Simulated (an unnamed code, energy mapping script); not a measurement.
**Spin model of CuSiO3 from collinear orders**

Aim: the exchange couplings of CuSiO3 from the energies of a few collinear orders, and the ordering temperature that they give.

Main program and level: unnamed code; PBE with U = 6 eV on Cu d, ortho-atomic projectors; plane waves, U on orthogonalised atomic orbitals unless named otherwise, collinear spin, no spin–orbit coupling.

## Step 1: Set-up

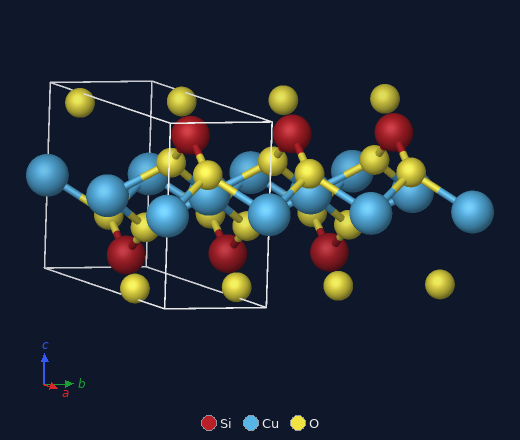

The cell as given, slightly off an axis (silicon red, copper blue, oxygen yellow). 1×3×1 cells are drawn. Bonds to atoms that aren't drawn are left out. Some periodic images of atoms are drawn too.

The cell comes from a database of computed structures, and need not be the one that the compound takes in experiment.

The U corrects the self-interaction that lets semilocal functionals spread d and f electrons too far. Its value here is typed, not computed.

## Step 2: Probe run

One run in the crystal's own cell, under PBE with U = 5.4 eV on Cu d, ortho-atomic projectors, shows which elements keep a moment. Transition or f elements with 0.3 μB or more enter the spin model; moments induced on other atoms do not.

The input, input.yaml:

```yaml
crystal:
  lattice:
    - [8.958139, 0.0, 0.0]
    - [0.0, 2.860253, 0.0]
    - [0.0, 0.0, 4.918236]
  atoms:
    - { symbol: Si, position: [0.75, 0.5, 0.877859] }
    - { symbol: Si, position: [0.25, 0.5, 0.122141] }
    - { symbol: Cu, position: [0.5, 0.0, 0.5], spin: 1.0 }
    - { symbol: Cu, position: [0.0, 0.0, 0.5], spin: 1.0 }
    - { symbol: O, position: [0.597254, 0.5, 0.695657] }
    - { symbol: O, position: [0.402746, 0.5, 0.304343] }
    - { symbol: O, position: [0.902746, 0.5, 0.695657] }
    - { symbol: O, position: [0.097254, 0.5, 0.304343] }
    - { symbol: O, position: [0.25, 0.0, 0.945232] }
    - { symbol: O, position: [0.75, 0.0, 0.054768] }
magnetization:
  spin_polarized: true
kpoints:
  mp_grid: { grid: [3, 9, 5] }
hamiltonian:
  xc: pbe
  hubbard:
    sites: [{ species: Cu, l: d, u_eff: 5.4 }]
    projectors: ortho-atomic
scf:
  occupations: { method: fermi_dirac, width: 0.05 }
output:
  eigenvalues: true
```

Command:

```console
> dft run input.yaml --threads 4 --pin off --max-ram 14336MiB --backend cpu --events-out ev --progress --plain --runs-dir out
```

Numbers of over 12 decimals in the logs are rounded to 6 here.

The log of the run:

```text
Engine: dft, aarch64-unknown-linux-gnu
Pseudopotentials: kind: paw
Pseudopotential: Si, paw, valence charge 4, recommended cutoff 420 eV (normal), Si.paw
Pseudopotential: Cu, paw, valence charge 19, recommended cutoff 420 eV (normal), Cu.paw
Pseudopotential: O, paw, valence charge 6, recommended cutoff 420 eV (normal), O.paw
Functional definition: PBE
  parameter kappa = 0.804
  parameter beta = 0.066725
  exchange = pbe_x(kappa = kappa, mu = beta*pi^2/3)
  correlation = pbe_c(beta = beta)
Crystal: 10 atoms, lattice volume = 126.018 Å³
Basis set: ecut = 420 eV, 2493 PW (Γ)
Bands: 52, of which v1, the nominal top of the filled ones, is band 41 counted from 1 (40 counted from 0)
Symmetry: 8 space group operations
Space group: Pmma (ITA 51), of the structure as read, at distance tolerance 5.0e-5 Å
Magnetic group: BNS 51.289 (UNI 387), of the structure as read, at distance tolerance 5.0e-5 Å
k-points: 30 of 135
Non-local potential: Si, projectors of the file, l = 0: 2, l = 1: 2, l = 2: 2
Non-local potential: Cu, projectors of the file, l = 0: 3, l = 1: 2, l = 2: 3, l = 3: 1
Non-local potential: O, projectors of the file, l = 0: 2, l = 1: 2, l = 2: 1
PAW form: soft (Blöchl's): semilocal exchange-correlation on the pseudo side does not see the compensation charge
PAW one-centre angular grid: Si, 110 points (default); XC on 64 Gauss nodes
PAW one-centre angular grid: Cu, 590 points (default); XC on 64 Gauss nodes
PAW one-centre angular grid: O, 110 points (default); XC on 64 Gauss nodes
Initial density: superposition of atomic densities (chi_scale 0.1, normalization cell, long waves kept (reshape's long-wave potential 0.19 eV rms))
Starting moments: Σ|m| = 2 μB on 2 of 10 sites
Initial wavefunctions: pseudopotential atomic-orbital guess
Functional: x = pbe(κ = 0.804, μ = 0.219515), c = pbe(β = 0.066725)
SCF iter   1: F=—  HF=-17930.930204 eV  |F-HF|=—  |Δ(HF+E_count)|=         —  Δρ=1.14e-1 (↑3.39e-2 ↓1.14e-1)  dr2=1.92e1  dr2_m=3.58e0  M=0.452 μB ∫|m|=0.494 μB  β_m=0.30  ethr=3.10e-3  ⟨swp⟩=6.3  Hψ=12892  notcnv=0  defer=18
preconditioner: auto → Kerker (q_TF=auto, 2.540 Å⁻¹)  [metal: Δε(μ)=0.022 eV  Ē_g=15.185 eV  σ=0.050 eV  W_gap=0.11  n_scr=26 (ndim 8)  ℏωp=26.9 eV  f_vac=0.064  D(μ)=4.42/eV (n_scr^D=26)]
spin=Collinear: Kerker preconditioning applied to the charge; magnetization (m = ρ↑ − ρ↓) channel mixes plain (no charge-response kernel on spin).
SCF iter   2: F=—  HF=-17927.947624 eV  |F-HF|=—  |Δ(HF+E_count)|=    2.98e0  Δρ=4.65e-2 (↑3.44e-2 ↓4.65e-2)  dr2=5.02e0  dr2_m=1.04e0  M=0.834 μB ∫|m|=0.883 μB  β_m=0.30  ethr=3.10e-3  ⟨swp⟩=2.9  Hψ=6836  notcnv=0  defer=190
[...]
SCF iter  14: F=—  HF=-17928.301929 eV  |F-HF|=—  |Δ(HF+E_count)|=   1.34e-6  Δρ=6.11e-5 (↑3.85e-5 ↓6.11e-5)  dr2=1.50e-5  dr2_m=4.42e-7  M=2.000 μB ∫|m|=2.130 μB  β_m=0.97  ethr=1.19e-7  ⟨swp⟩=2.0  Hψ=4877  notcnv=0  defer=207
SCF iter  15: F=—  HF=-17928.301932 eV  |F-HF|=—  |Δ(HF+E_count)|=   2.89e-6  Δρ=4.16e-5 (↑3.21e-5 ↓4.16e-5)  dr2=5.51e-6  dr2_m=1.45e-7  M=2.000 μB ∫|m|=2.130 μB  β_m=0.88  ethr=1.83e-8  ⟨swp⟩=2.0  Hψ=4698  notcnv=0  defer=207
SCF iter  16: F=—  HF=-17928.301932 eV  |F-HF|=—  |Δ(HF+E_count)|=   2.91e-7  Δρ=9.92e-6 (↑5.26e-6 ↓9.92e-6)  dr2=3.20e-7  dr2_m=2.31e-8  M=2.000 μB ∫|m|=2.130 μB  β_m=0.94  ethr=6.72e-9  ⟨swp⟩=2.0  Hψ=4731  notcnv=0  defer=207
SCF iter  17: F=—  HF=-17928.301932 eV  |F-HF|=—  |Δ(HF+E_count)|=   1.91e-7  Δρ=6.25e-6 (↑3.90e-6 ↓6.25e-6)  dr2=1.69e-7  dr2_m=2.46e-9  M=2.000 μB ∫|m|=2.130 μB  β_m=0.97  ethr=1.22e-10  ⟨swp⟩=10.5  Hψ=9746  notcnv=0
SCF iter  18: F=-17928.301932 eV  HF=-17928.301932 eV  |F-HF|=6.91e-10  |Δ(HF+E_count)|=   2.71e-8  Δρ=1.88e-6 (↑9.32e-7 ↓1.88e-6)  dr2=1.67e-8  dr2_m=5.99e-10  M=2.000 μB ∫|m|=2.130 μB  ethr=1.22e-10  ⟨swp⟩=2.9  Hψ=7174  notcnv=0
SCF 1 converged in 18 iterations: F = -17928.301932 eV  dr2 = 1.67e-8
[...]
SCF converged after 18 iterations
Magnetization: 2.0000 μB (42.0000 up, 40.0000 down)
Absolute magnetization: 2.0991 μB (∫|ρ↑−ρ↓|, with the PAW one-centre terms)
Spin contamination: 0.0017 ħ² per cell (⟨S²⟩ above its minimum at these occupations)
Per-site moments (μB) at R_I (Å): [(0.00464115, 0.674701), (0.00464115, 0.674701), (0.696199, 0.796699), (0.696199, 0.796699), (0.112117, 0.674701), (0.112117, 0.674701), (0.112117, 0.674701), (0.112117, 0.674701), (0.016944, 0.690528), (0.016944, 0.690528)]
Free energy (F): -17928.301932 eV
Harris-Foulkes:  -17928.301932 eV  (|F-HF|=6.91e-10)
Internal energy: -17928.301932 eV  (E = F + TS)
E sigma→0 (E₀):  -17928.301932 eV
Entropy (-TS):   -0.000000 eV (-0.000 meV/atom)
Fermi energy:    6.237144 eV
--- Per-component energies (eV) ---
  E_band       = -1272.681370
  E_kinetic    = 1741.169339
  E_local      = -14903.404805  (includes V_loc(G=0)·N_el)
  E_nonlocal   = 1112.150613
  E_hartree    = 6411.658740
  E_xc         = -731.045289
  E_vxc        = -888.022611  (∫ρ·V_xc dr)
  E_hubbard    = 1.498222  (on-site DFT+U / exact-exchange correction)
  E_vhub       = -47.203785  (the Hubbard potential's part of the band-sum identity)
  E_paw        = -5295.368491  (= ΣΔE_a)
  E_vpaw       = -1110.706108  (= ΣTr[D̂ρ^β])
  E_aug_tail   = 0.015837  (compensation charges beyond the density's cutoff)
  E_ewald      = -6264.976098
  E_smearing   = -0.000000  (= −TS)
  E_closure    = -0.000000  (closes the sum)
  Σ components = -17928.301932   (vs F -17928.301932, Δ=0.00e0)
--- Band table (eV; the first three rows and the last of 60) ---
  k-point 0 ↑: bands = [... 37 lower, 3.4832, 3.5197, 4.6125, 5.2393, 5.4758, 8.8608, 10.5345, 11.9209, ... 7 higher]
  k-point 1 ↑: bands = [... 37 lower, 3.4924, 3.7499, 4.6704, 5.2340, 5.4692, 9.3077, 10.7379, 11.9771, ... 7 higher]
  k-point 2 ↑: bands = [... 37 lower, 3.5078, 3.9963, 4.7799, 5.2256, 5.4578, 10.3845, 11.1541, 11.5883, ... 7 higher]
  k-point 29 ↓: bands = [... 37 lower, 3.6888, 4.4706, 4.5923, 7.1729, 7.2247, 12.4938, 12.9770, 13.2652, ... 7 higher]
Occupation matrices written to <dir>
```

Wall time 12 s (4 threads of Arm Neoverse V1, shared host); peak memory 0.69 GiB; 48 s of CPU time.

Spin moment in the sphere by atom:

```tsv
atom	spin moment in the sphere (μB)
Si1	0.005
Si2	0.005
Cu3	0.696
Cu4	0.696
O5	0.112
O6	0.112
O7	0.112
O8	0.112
O9	0.017
O10	0.017
```

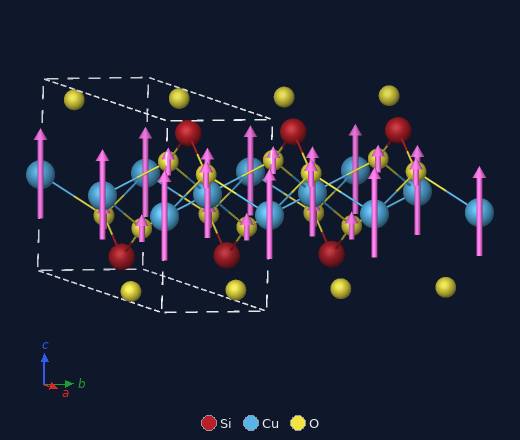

Spin moment in the sphere as arrows, the longest 0.696 μB. Up and down stand for the sign. Arrows give size and sign along the axis of quantisation, drawn up and down the page. Each arrow also spans its atom, so small moments look longer than they are. Bonds to atoms that aren't drawn are left out. 1×3×1 cells are drawn. Some periodic images of atoms are drawn too.

The run ends ferromagnetic; Cu carries the moments.

## Step 3: A run to fix the orbital filling

A corrected shell can settle in several orbital fillings. One parallel run, with an occupation width a fifth wider than the orders use, therefore is to supply the occupation matrices. All orders start from them.

Edit input.yaml of step 2 so:

```diff
@@ -23,6 +23,6 @@
   hubbard:
-    sites: [{ species: Cu, l: d, u_eff: 5.4 }]
+    sites: [{ species: Cu, l: d, u_eff: 6.0 }]
     projectors: ortho-atomic
 scf:
-  occupations: { method: fermi_dirac, width: 0.05 }
+  occupations: { method: fermi_dirac, width: 0.06 }
 output:
```

The log of the run:

```text
[...]
Crystal: 10 atoms, lattice volume = 126.018 Å³
Basis set: ecut = 420 eV, 2493 PW (Γ)
Bands: 52, of which v1, the nominal top of the filled ones, is band 41 counted from 1 (40 counted from 0)
Symmetry: 8 space group operations
[...]
k-points: 30 of 135
[...]
Starting moments: Σ|m| = 2 μB on 2 of 10 sites
[...]
SCF iter   1: F=—  HF=-17930.805440 eV  |F-HF|=—  |Δ(HF+E_count)|=         —  Δρ=1.15e-1 (↑3.37e-2 ↓1.15e-1)  dr2=1.97e1  dr2_m=3.63e0  M=0.437 μB ∫|m|=0.478 μB  β_m=0.30  ethr=3.10e-3  ⟨swp⟩=6.2  Hψ=12872  notcnv=0  defer=21
[...]
SCF iter  18: F=-17928.136678 eV  HF=-17928.136678 eV  |F-HF|=5.20e-10  |Δ(HF+E_count)|=   3.78e-8  Δρ=2.03e-6 (↑1.26e-6 ↓2.03e-6)  dr2=2.72e-8  dr2_m=4.65e-10  M=2.000 μB ∫|m|=2.128 μB  ethr=1.22e-10  ⟨swp⟩=9.5  Hψ=11185  notcnv=0
SCF 1 converged in 18 iterations: F = -17928.136678 eV  dr2 = 2.72e-8
[...]
SCF converged after 18 iterations
Magnetization: 2.0000 μB (42.0000 up, 40.0000 down)
Absolute magnetization: 2.0964 μB (∫|ρ↑−ρ↓|, with the PAW one-centre terms)
[...]
Per-site moments (μB) at R_I (Å): [(0.00457088, 0.674701), (0.00457088, 0.674701), (0.702465, 0.796699), (0.702465, 0.796699), (0.109484, 0.674701), (0.109484, 0.674701), (0.109484, 0.674701), (0.109484, 0.674701), (0.016386, 0.690528), (0.016386, 0.690528)]
Free energy (F): -17928.136678 eV
[...]
Internal energy: -17928.136678 eV  (E = F + TS)
E sigma→0 (E₀):  -17928.136678 eV
Entropy (-TS):   -0.000000 eV (-0.000 meV/atom)
Fermi energy:    6.236647 eV
[...]
--- Band table (eV; the first three rows and the last of 60) ---
  k-point 0 ↑: bands = [... 37 lower, 3.4947, 3.5269, 4.5893, 5.1882, 5.4256, 8.8580, 10.5375, 11.9162, ... 7 higher]
  k-point 1 ↑: bands = [... 37 lower, 3.5039, 3.7546, 4.6469, 5.1828, 5.4189, 9.3063, 10.7405, 11.9716, ... 7 higher]
  k-point 2 ↑: bands = [... 37 lower, 3.5193, 4.0035, 4.7564, 5.1743, 5.4073, 10.3857, 11.1570, 11.5899, ... 7 higher]
  k-point 29 ↓: bands = [... 37 lower, 3.6538, 4.4516, 4.5629, 7.2407, 7.2922, 12.4917, 12.9745, 13.2639, ... 7 higher]
Occupation matrices written to <dir>
```

The job ended after 12 s (4 threads; peak memory 0.68 GiB).

Numbers from this step:

```
final state                       : ferromagnetic
electrons in the corrected shells : 9.291, 9.291 e
largest moment                    : 0.702 μB
```

(Continued in part 2 of 3.)

[Logs and program files are shortened in this print: banners, set-up blocks, solver, clock and traceback lines can be left out without a mark of their own.]

[Logs are printed without paths, hosts, clocks, repeated set-up lines and the standing remarks that a program may print on its own settings, such as how far it seeks lower states.]

[Hosts, paths, dates, database ids (printed as entryN), source tags and the programs' standing remarks are cut or masked in the printed files.]

[Where a cell is said to come from a database of computed structures, the database is the Materials Project.]
